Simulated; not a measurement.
# Relaxation around Cd on the Sr site in SrO

Cd on the Sr site in SrO, a crystal with space group Fm3̄m: charge state +1, in a supercell of 54 atoms whose total spin moment was set to 1 μB. The atoms were relaxed with r²SCAN.

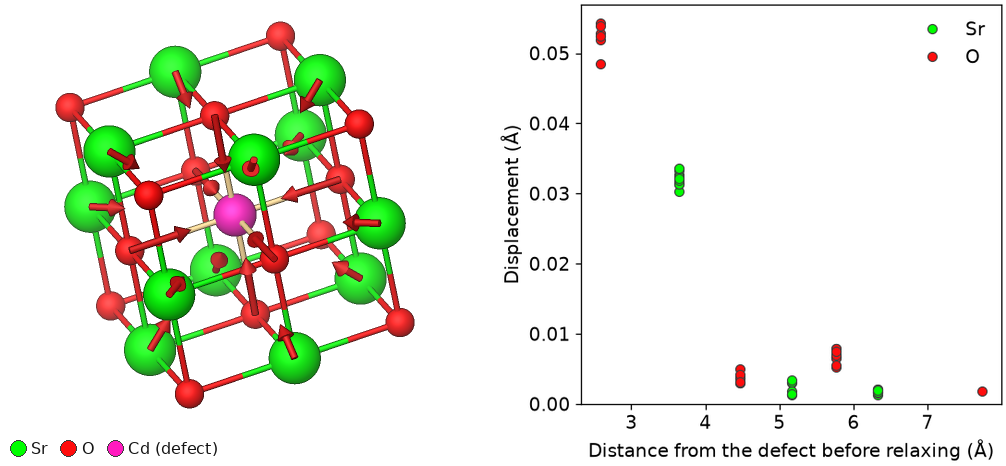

Left: the surroundings of the defect before relaxing, with arrows 28 times as long as the displacements. Right: how far each other atom moves.

The nearest neighbours of the Cd atom are six O. Their distance from it shrinks from 2.58 to 2.53 Å on average. The largest displacement of another atom is 0.05 Å; beyond 5.5 Å, half the shortest distance between a defect and its periodic image, no atom moves by more than 0.01 Å.

Cost of the run (relaxation of atoms, r2SCAN, spin-polarised, Sr26CdO27, 54 atoms, charge +1, k-mesh 1×1×1, cutoff 500 eV): 10 min of wall time on 4 threads of Arm Neoverse V1, shared host.
